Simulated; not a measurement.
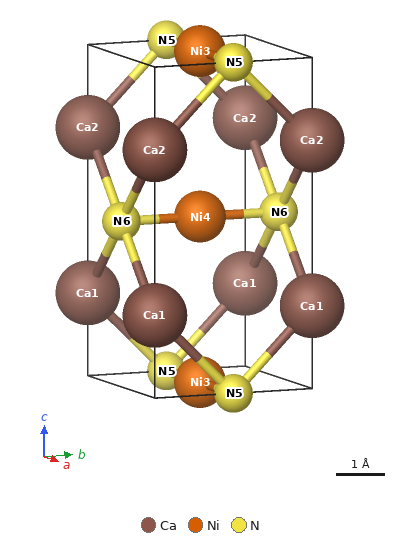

**Figure 1.** The structure (ball-and-stick view of the cell of the calculation, seen slightly off an axis; atoms are numbered from 1 in the order of the input). Near neighbours in the crystal (not all of them lie inside the picture): Ca has 4 N at 2.51 Å; Ni has 2 N at 1.79 Å; N has 4 Ca at 2.51 Å and 2 Ni at 1.79 Å.

# Single-point calculation, with input and output: CaNiN

System: CaNiN (P4₂/mmc, 6 atoms in the cell).
Method: DFT PBE, scalar-relativistic, plane waves, PAW, spin-polarised.

The structure derives from an entry of the Crystallography Open Database. Figures and captions count atoms from 1; the log counts them from 0 in places.

Input
```yaml
crystal:
  lattice:
    - [3.5809, 0.0, 0.0]
    - [0.0, 3.5809, 0.0]
    - [0.0, 0.0, 7.0096]
  atoms:
    - { symbol: Ca, position: [0.0, 0.0, 0.25] }
    - { symbol: Ca, position: [0.0, 0.0, 0.75] }
    - { symbol: Ni, position: [0.5, 0.5, 0.0], spin: 0.25 }
    - { symbol: Ni, position: [0.5, 0.5, 0.5], spin: 0.25 }
    - { symbol: "N", position: [0.0, 0.5, 0.0] }
    - { symbol: "N", position: [0.5, 0.0, 0.5] }
basis:
  ecutwfc: 420
kpoints:
  mp_grid: { grid: [10, 10, 6] }
hamiltonian:
  xc: pbe
scf:
  occupations: { method: gaussian, width: 0.1 }
output:
  forces: true
  stress: true
  eigenvalues: true
  populations: true
  write_density: true
  write_potential: true
  elf: true
  volumetric_format: npy
magnetization:
  spin_polarized: true
```

Run on 1 thread of Arm Neoverse V1, 24 GiB of memory available, shared host.

Command:
```bash
dft run input.yaml --threads 1 --pin off --max-ram 2560MiB --backend cpu --events-out ev --progress --plain --runs-dir out
```

Output
```
Engine: dft, aarch64-unknown-linux-gnu
Pseudopotentials: kind: paw
Pseudopotential: Ca, paw, valence charge 10, recommended cutoff 420 eV (normal), Ca.paw
Pseudopotential: Ni, paw, valence charge 18, recommended cutoff 420 eV (normal), Ni.paw
Pseudopotential: N, paw, valence charge 5, recommended cutoff 420 eV (normal), N.paw
Functional definition: PBE
  parameter kappa = 0.804
  parameter beta = 0.06672455060314922
  exchange = pbe_x(kappa = kappa, mu = beta*pi^2/3)
  correlation = pbe_c(beta = beta)
Crystal: 6 atoms, lattice volume = 89.883 Å³
Basis set: ecut = 420 eV, 1747 PW (Γ), exchange–correlation on 48×48×96 points (8 copies of the dense FFT grid, shifted against one another)
Bands: 40, of which v1, the nominal top of the filled ones, is band 33 counted from 1 (32 counted from 0)
Symmetry: 16 space group operations
Space group: P42/mmc (ITA 131), of the structure as read, at distance tolerance 4.5e-5 Å
Magnetic group: BNS 131.435 (UNI 1095), of the structure as read, at distance tolerance 4.5e-5 Å
k-points: 84 of 600
Non-local potential: Ca, projectors of the file, l = 0: 3, l = 1: 2, l = 2: 2
Non-local potential: Ni, projectors of the file, l = 0: 3, l = 1: 2, l = 2: 3, l = 3: 1
Non-local potential: N, projectors of the file, l = 0: 2, l = 1: 2, l = 2: 1
PAW form: soft (Blöchl's): semilocal exchange-correlation on the pseudo side does not see the compensation charge
PAW one-centre angular grid: Ca, 110 points (default); XC on 64 Gauss nodes
PAW one-centre angular grid: Ni, 590 points (default); XC on 64 Gauss nodes
PAW one-centre angular grid: N, 110 points (default); XC on 64 Gauss nodes
Initial density: superposition of atomic densities (chi_scale 0.1, normalization cell, long waves kept (reshape's long-wave potential 0.00 eV rms))
Starting moments: Σ|m| = 0.5 μB on 2 of 6 sites
Initial wavefunctions: pseudopotential atomic-orbital guess
Functional: x = pbe(κ = 0.804, μ = 0.2195149727645171), c = pbe(β = 0.06672455060314922)
SCF iter   1: F=—  HF=-16086.188608 eV  |F-HF|=—  |Δ(HF+E_count)|=         —  Δρ=7.18e-2 (↑7.18e-2 ↓5.12e-2)  dr2=1.03e1  dr2_m=1.59e-1  M=0.053 μB ∫|m|=0.128 μB  β_m=0.30  ethr=3.10e-3  ⟨swp⟩=8.9  Hψ=30751  notcnv=0
Mixer restart at iter 1: flushing history
preconditioner: auto → Kerker (q_TF=auto, 2.591 Å⁻¹)  [metal: Δε(μ)=0.006 eV  Ē_g=11.277 eV  σ=0.100 eV  W_gap=0.03  n_scr=28 (ndim 8)  ℏωp=26.6 eV  f_vac=0.000  D(μ)=1.94/eV (n_scr^D=16)]
spin=Collinear: Kerker preconditioning applied to the charge; magnetization (m = ρ↑ − ρ↓) channel mixes plain (no charge-response kernel on spin).
SCF iter   2: F=—  HF=-16082.877600 eV  |F-HF|=—  |Δ(HF+E_count)|=    3.31e0  Δρ=3.62e-2 (↑2.67e-2 ↓3.62e-2)  dr2=1.75e0  dr2_m=9.34e-2  M=0.052 μB ∫|m|=0.092 μB  β_m=0.31  ethr=3.10e-3  ⟨swp⟩=3.2  Hψ=14844  notcnv=0  defer=314
SCF iter   3: F=—  HF=-16083.654971 eV  |F-HF|=—  |Δ(HF+E_count)|=   7.77e-1  Δρ=2.33e-2 (↑1.85e-2 ↓2.33e-2)  dr2=8.49e-1  dr2_m=5.13e-2  M=0.046 μB ∫|m|=0.080 μB  β_m=0.56  ethr=2.65e-3  ⟨swp⟩=2.3  Hψ=9790  notcnv=0  defer=307
SCF iter   4: F=—  HF=-16085.006728 eV  |F-HF|=—  |Δ(HF+E_count)|=    1.35e0  Δρ=1.71e-2 (↑1.35e-2 ↓1.71e-2)  dr2=7.39e-1  dr2_m=3.02e-3  M=0.024 μB ∫|m|=0.038 μB  β_m=0.78  ethr=1.29e-3  ⟨swp⟩=3.2  Hψ=12968  notcnv=0  defer=288
SCF iter   5: F=—  HF=-16085.189476 eV  |F-HF|=—  |Δ(HF+E_count)|=   1.83e-1  Δρ=4.39e-3 (↑4.31e-3 ↓4.39e-3)  dr2=9.57e-2  dr2_m=6.65e-5  M=0.011 μB ∫|m|=0.017 μB  β_m=0.69  ethr=1.12e-3  ⟨swp⟩=2.6  Hψ=11050  notcnv=0  defer=292
SCF iter   6: F=—  HF=-16085.173612 eV  |F-HF|=—  |Δ(HF+E_count)|=   1.59e-2  Δρ=3.23e-3 (↑3.23e-3 ↓2.88e-3)  dr2=1.77e-2  dr2_m=3.85e-5  M=0.007 μB ∫|m|=0.012 μB  β_m=0.85  ethr=1.45e-4  ⟨swp⟩=2.2  Hψ=10716  notcnv=0  defer=294
SCF iter   7: F=—  HF=-16085.179288 eV  |F-HF|=—  |Δ(HF+E_count)|=   5.68e-3  Δρ=5.94e-4 (↑5.35e-4 ↓5.94e-4)  dr2=1.08e-3  dr2_m=1.37e-5  M=0.005 μB ∫|m|=0.007 μB  β_m=0.87  ethr=2.68e-5  ⟨swp⟩=2.0  Hψ=10099  notcnv=0  defer=294
SCF iter   8: F=—  HF=-16085.179412 eV  |F-HF|=—  |Δ(HF+E_count)|=   1.24e-4  Δρ=1.88e-4 (↑1.88e-4 ↓1.71e-4)  dr2=1.04e-4  dr2_m=2.13e-6  M=0.003 μB ∫|m|=0.004 μB  β_m=0.93  ethr=1.63e-6  ⟨swp⟩=2.0  Hψ=10330  notcnv=0  defer=294
SCF iter   9: F=—  HF=-16085.179468 eV  |F-HF|=—  |Δ(HF+E_count)|=   5.65e-5  Δρ=1.77e-4 (↑1.77e-4 ↓1.40e-4)  dr2=8.00e-5  dr2_m=5.39e-7  M=0.001 μB ∫|m|=0.002 μB  β_m=0.97  ethr=1.58e-7  ⟨swp⟩=2.0  Hψ=10384  notcnv=0  defer=294
SCF iter  10: F=—  HF=-16085.179806 eV  |F-HF|=—  |Δ(HF+E_count)|=   3.38e-4  Δρ=2.55e-5 (↑2.55e-5 ↓1.49e-5)  dr2=8.65e-7  dr2_m=1.43e-7  M=0.001 μB ∫|m|=0.001 μB  β_m=0.98  ethr=1.21e-7  ⟨swp⟩=2.0  Hψ=9218  notcnv=0  defer=294
SCF iter  11: F=—  HF=-16085.179807 eV  |F-HF|=—  |Δ(HF+E_count)|=   1.37e-7  Δρ=1.53e-5 (↑1.53e-5 ↓6.85e-6)  dr2=2.71e-7  dr2_m=2.60e-8  M=0.000 μB ∫|m|=0.000 μB  β_m=0.99  ethr=1.31e-9  ⟨swp⟩=2.4  Hψ=10620  notcnv=0  defer=294
SCF iter  12: F=—  HF=-16085.179807 eV  |F-HF|=—  |Δ(HF+E_count)|=   2.33e-8  Δρ=9.88e-6 (↑6.03e-6 ↓9.88e-6)  dr2=1.62e-7  dr2_m=4.11e-9  M=0.000 μB ∫|m|=0.000 μB  β_m=0.94  ethr=4.11e-10  ⟨swp⟩=2.0  Hψ=10342  notcnv=0  defer=294
SCF iter  13: F=—  HF=-16085.179807 eV  |F-HF|=—  |Δ(HF+E_count)|=   1.16e-8  Δρ=5.53e-6 (↑5.53e-6 ↓3.30e-6)  dr2=4.29e-8  dr2_m=1.41e-9  M=0.000 μB ∫|m|=0.000 μB  β_m=0.81  ethr=2.45e-10  ⟨swp⟩=2.0  Hψ=9154  notcnv=0  defer=294
SCF iter  14: F=—  HF=-16085.179807 eV  |F-HF|=—  |Δ(HF+E_count)|=   5.53e-9  Δρ=2.82e-6 (↑2.82e-6 ↓1.37e-6)  dr2=9.15e-9  dr2_m=6.07e-10  M=0.000 μB ∫|m|=0.000 μB  β_m=0.91  ethr=6.50e-11  ⟨swp⟩=1.3  Hψ=6873  notcnv=0  defer=294
SCF iter  15: F=-16085.179807 eV  HF=-16085.179807 eV  |F-HF|=2.64e-9  |Δ(HF+E_count)|=   1.45e-9  Δρ=1.25e-6 (↑1.25e-6 ↓9.10e-7)  dr2=2.66e-9  dr2_m=3.58e-11  M=0.000 μB ∫|m|=0.000 μB  ethr=1.39e-11  ⟨swp⟩=12.5  Hψ=43052  notcnv=0
SCF 1 converged in 15 iterations: F = -16085.179807 eV  dr2 = 2.66e-9
  greatest PAW one-centre occupation: 1.000 electrons in one spin orbital (limit 2), on the Ni atom at site 3 (counted from 0), in its partial waves of l = 1
```

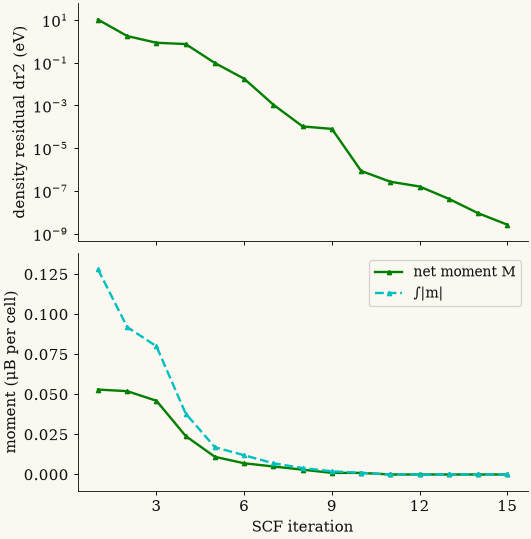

**Figure 2.** Convergence of the self-consistent field: density residual dr2 and magnetic moment against the SCF iteration. The residual falls at every step. The net moment stays at 0.0 μB per cell, and ∫|m| falls to zero.

```
WARN: the starting moments were not kept: the SCF closed with an absolute magnetisation of 2.5e-5 μB, where they sum to 0.5 μB in size (2 sites). That is at most 0.1 of that sum. Measured as dr2_m measures the in/out step, that magnetisation stands 4.3e-10 eV from none, at or under the dr2_threshold of 1.0e-7 eV: it is no larger than a step whose dr2_m would equal this threshold. The system may hold no moment; this SCF shows only that its start led to no more than that. To try another start: raise the starting moments (crystal.atoms[].spin, magnetization.per_species, magnetization.initial_magnetization, or on a non-collinear deck that types none of these the spinor_matrix: blocks that start its atoms; where the total moment is fixed, keep their sum and leave initial_magnetization as it is; typed ones take the place of any that the run laid by itself, positive ones on a crystal's lanthanoids without a Hubbard term where scf.initial_density.shell_occupations: [] is typed) or, if the notice of its spin-set hold's release reads "site moments contracting" or "site moments show no strong build", lengthen the hold (scf.mixing.spin_hold: { on: { confirm: 4 } }). Each may lead to a state that holds a moment. A second SCF, from the converged charge density, with the starting moments and any scf.initial_density.shell_occupations laid on it anew, would have followed, and was not run: the deck does not ask for one (magnetization.retry_lost_moments is false, the default). To let it run, set magnetization.retry_lost_moments: true and run the deck again, where that key's refused combinations let it; where memory then withholds it, that run's warning says so.
SCF converged after 15 iterations
Magnetization: 0.0000 μB (33.0000 up, 33.0000 down)
Absolute magnetization: 0.0000 μB (∫|ρ↑−ρ↓|, with the PAW one-centre terms)
Spin contamination: 0.0000 ħ² per cell (⟨S²⟩ above its minimum at these occupations)
Per-site moments (μB) at R_I (Å): [(-1.1254299747955995e-8, 1.033443566444434), (-1.1254299768090336e-8, 1.0334435664444337), (7.4127834114366375e-6, 0.7385606250000001), (7.412783411485667e-6, 0.7385606250000001), (2.284106242659359e-6, 0.7385606250000001), (2.28410624234065e-6, 0.7385606250000001)]
Free energy (F): -16085.179807 eV
Harris-Foulkes:  -16085.179807 eV  (|F-HF|=2.64e-9)
Internal energy: -16085.167768 eV  (E = F + TS)
E sigma→0 (E₀):  -16085.173787 eV
Entropy (-TS):   -0.012039 eV (-2.006 meV/atom)
Fermi energy:    10.453194 eV
--- Per-component energies (eV) ---
  E_band       = -1041.950935
  E_kinetic    = 1381.182914
  E_local      = -11038.963250  (includes V_loc(G=0)·N_el)
  E_nonlocal   = 1486.565805
  E_hartree    = 4528.120072
  E_xc         = -564.924056
  E_vxc        = -714.664421  (∫ρ·V_xc dr)
  E_paw        = -5227.368326  (= ΣΔE_a)
  E_vpaw       = -1212.319582  (= ΣTr[D̂ρ^β])
  E_aug_tail   = 0.001168  (compensation charges beyond the density's cutoff)
  E_ewald      = -6649.782095
  E_smearing   = -0.012039  (= −TS)
  E_closure    = 0.000000  (closes the sum)
  Σ components = -16085.179807   (vs F -16085.179807, Δ=0.00e0)
--- Forces (eV/Å), atoms counted from 1 ---
  atom   1  Ca    -0.00000000     0.00000000    -0.00000000
  atom   2  Ca     0.00000000     0.00000000     0.00000000
  atom   3  Ni     0.00000000    -0.00000000    -0.00000000
  atom   4  Ni     0.00000000    -0.00000000    -0.00000000
  atom   5  N      0.00000000     0.00000000     0.00000000
  atom   6  N      0.00000000    -0.00000000    -0.00000000
  max |Σ_I F_I| component: 2.24e-28 eV/Å
--- Stress (GPa, compression-positive) ---
       -1.847529       0.000000      -0.000000
        0.000000      -1.847529      -0.000000
       -0.000000      -0.000000       0.431316
  P = ⅓ Tr σ = -1.0879 GPa (-10.879 kbar)
--- Band table (eV; the first three rows and the last of 168) ---
  k-point 0 ↑: bands = ["-92.9380", "-92.9379", "-53.9152", "-53.9152", "-53.0418", "-53.0416", "-53.0416", "-53.0404", "-29.6820", "-29.6585", "-10.9964", "-10.6864", "-10.6864", "-10.6521", "-10.6521", "-10.6068", "-4.4417", "-3.9500", "5.9936", "6.7970", "7.2297", "7.2297", "7.6005", "7.8739", "7.8739", "7.9368", "8.3524", "8.3524", "8.4002", "8.4640", "8.4661", "9.0183", "9.0183", "9.2531", "11.8520", "12.2020", "13.0875", "13.6184", "14.2428", "16.0767"]
  k-point 1 ↑: bands = ["-92.9379", "-92.9379", "-53.9152", "-53.9152", "-53.0417", "-53.0416", "-53.0416", "-53.0405", "-29.6804", "-29.6600", "-10.9718", "-10.6843", "-10.6843", "-10.6542", "-10.6542", "-10.6346", "-4.4073", "-3.9816", "6.0077", "6.6435", "7.2423", "7.2423", "7.7777", "7.8585", "7.8585", "7.9786", "8.3563", "8.3563", "8.4044", "8.4596", "8.4847", "9.0166", "9.0166", "9.2006", "11.8922", "12.2618", "12.9325", "13.4870", "14.3535", "15.9599"]
  k-point 2 ↑: bands = ["-92.9379", "-92.9379", "-53.9152", "-53.9152", "-53.0416", "-53.0416", "-53.0414", "-53.0407", "-29.6761", "-29.6644", "-10.9037", "-10.7092", "-10.6788", "-10.6788", "-10.6598", "-10.6598", "-4.3146", "-4.0690", "6.0639", "6.3910", "7.2690", "7.2690", "7.8258", "7.8258", "8.0424", "8.0693", "8.3637", "8.3637", "8.4160", "8.4479", "8.5764", "9.0132", "9.0132", "9.0433", "12.0207", "12.4377", "12.6035", "13.1521", "14.6963", "15.8008"]
  k-point 83 ↓: bands = ["-92.9378", "-92.9378", "-53.9157", "-53.9157", "-53.0424", "-53.0424", "-53.0408", "-53.0408", "-29.6369", "-29.6369", "-10.9085", "-10.9085", "-10.8566", "-10.8566", "-10.6884", "-10.6884", "-3.2446", "-3.2446", "3.9140", "3.9140", "5.6771", "5.6771", "6.0311", "6.0311", "8.4141", "8.4141", "8.7748", "8.7748", "9.4517", "9.4517", "10.7249", "10.7249", "10.7803", "10.7803", "11.1266", "11.1266", "13.4464", "13.4464", "15.7352", "15.7352"]
--- Löwdin populations: 6 sites ---
  site symbol       q [e]    m [muB]
     0     Ca      8.4927    -0.0000
     1     Ca      8.4927    -0.0000
     2     Ni     17.7230     0.0000
     3     Ni     17.7230     0.0000
     4      N      6.2445     0.0000
     5      N      6.2445     0.0000
  spilling = 0.016355 (of n_electrons = 66.000000)
```

File populations.tsv
```
# site	symbol	l	j	q_up	q_dn
# orbitals = lowdin
# n_electrons = 66.000000
# spilling = 0.016355
0	Ca	0_3S	-	0.992973	0.992972
0	Ca	0_4S	-	0.258777	0.258777
0	Ca	1_3P	-	2.994613	2.994613
1	Ca	0_3S	-	0.992973	0.992972
1	Ca	0_4S	-	0.258777	0.258777
1	Ca	1_3P	-	2.994613	2.994613
2	Ni	0_3S	-	0.996511	0.996511
2	Ni	0_4S	-	0.453212	0.453212
2	Ni	1_3P	-	2.998320	2.998320
2	Ni	2_3D	-	4.413478	4.413471
3	Ni	0_3S	-	0.996511	0.996511
3	Ni	0_4S	-	0.453212	0.453212
3	Ni	1_3P	-	2.998320	2.998320
3	Ni	2_3D	-	4.413478	4.413471
4	N	0_2S	-	0.851219	0.851218
4	N	1_2P	-	2.271051	2.271048
5	N	0_2S	-	0.851219	0.851218
5	N	1_2P	-	2.271051	2.271048
```

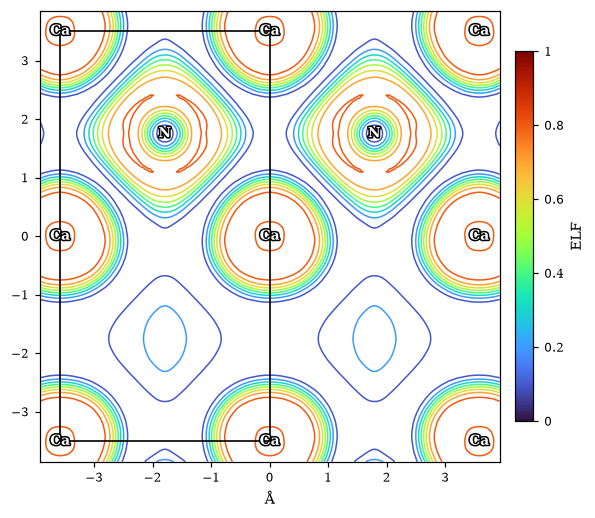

**Figure 3.** Electron localisation function on the (100) plane of the conventional cell. Atoms in the plane: Ca and N. Ca–N (2.51 Å): the ELF is about 0.10 at the midpoint (no shared pair; the contact is polar). The strong features right at Ca lie inside the PAW spheres (semicore, d or f shells) and say nothing about bonding. In a PAW calculation such maps are meaningful between the atoms, not at the nuclei.

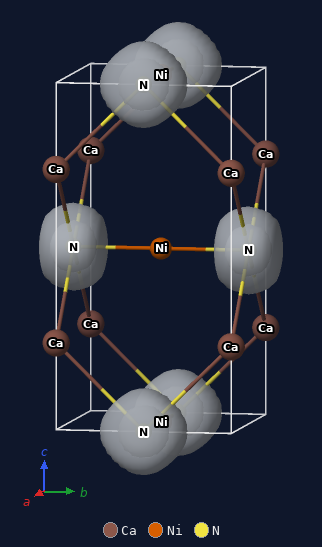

**Figure 4.** Isosurface of the ELF at 0.75 (grey), seen slightly off an axis. Only the valence region is drawn (cores and ρ < 0.01 e/Å³ removed). Sticks mark near contacts. The outline is the cell set on symmetry axes. Profiles from the grid: Ni–N (1.79 Å): the ELF is about 0.30 at the midpoint (a polar contact without a shared pair, in a metal). Ca–N (2.51 Å): the ELF is about 0.10 at the midpoint; a polar contact without a shared pair, in a metal.

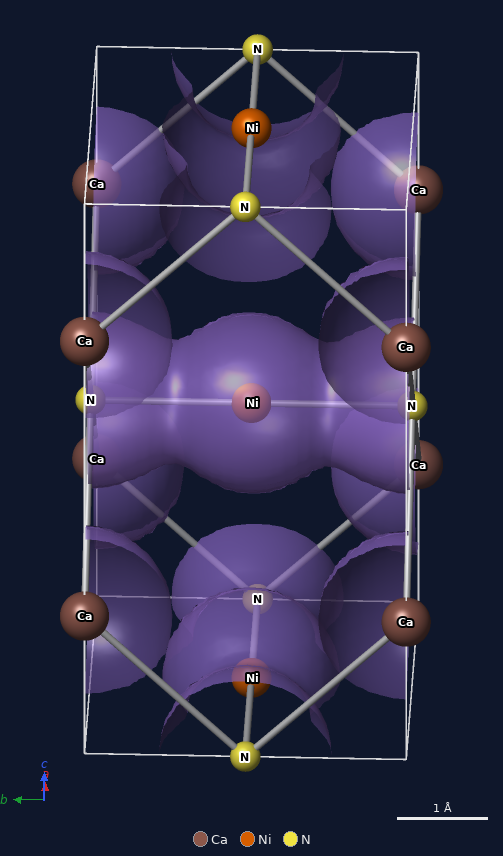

**Figure 5.** Isosurface of the valence pseudo-density at 0.4 e/Å³ (purple), seen at an oblique angle. Sticks mark near contacts. The outline is the cell set on symmetry axes. At this value the density is joined into chains; it holds about 85 % of the electrons treated as valence (semicore included). It is pinched off along the Ca–N (2.51 Å) contacts. On the grid the lowest density along these lines, outside the cores, is 1 e/Å³ (Ni–N, 1.79 Å) and 0.22 e/Å³ (Ca–N, 2.51 Å).

Key numbers

| quantity | value |
| --- | --- |
| outcome | converged |
| space group (tolerance 0.01 Å) | P4₂/mmc (131) |
| electrons treated | 66 |
| free energy | −16085.1798 eV |
| Fermi energy | 10.453 eV |
| gap on the k-point mesh | none (metallic) |
| net moment of the cell | 0.00 μB |
| integrated absolute moment | 0.00 μB |
| pressure | −1.09 GPa |
| largest force (length of the vector) | under 0.001 eV/Å |
| wall time | 59 s |
| peak memory | 0.65 GiB |

The program warns: some starting moments were not kept.
